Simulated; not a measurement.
# Atomic motion in the optical modes of ZnGeP₂

ZnGeP₂, tetragonal, space group I4̄2d (No. 122), a = 5.374 Å and c = 10.625 Å. The arrows show how the atoms move in two of the vibrations at the zone centre; half a period later all arrows turn round. Modes computed with LDA by linear response (a plane-wave cutoff of 420 eV and 12 × 12 × 12 k-points), at the computed lattice constants.

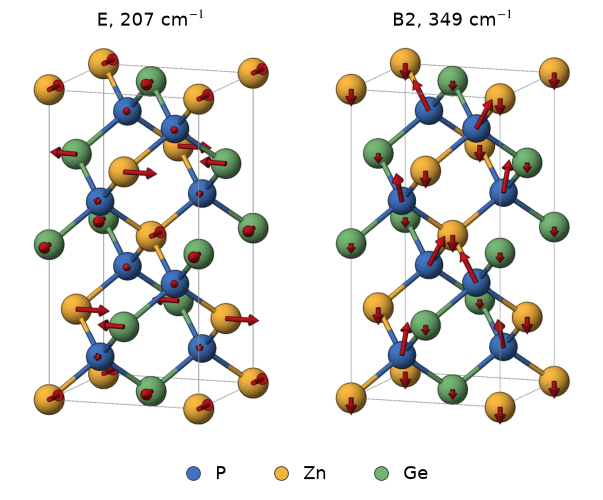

- The E mode at 207 cm⁻¹ is twofold, so the motion can also point elsewhere; in it Zn has 55 % of the kinetic energy. It absorbs infrared light.
- The B2 mode at 349 cm⁻¹: P has 73 % of the kinetic energy.
- For polar vibrations these are the transverse frequencies; the longitudinal partner, which the crystal's own electric field lifts, lies higher.

Cost of the run (DFPT phonons, LDA, ZnGeP2, 8 atoms, k-mesh 12×12×12, cutoff 420 eV): 42 min of wall time on 4 threads of Intel Xeon Platinum 8124M at 3.00GHz (Skylake/Cascade Lake), shared host.
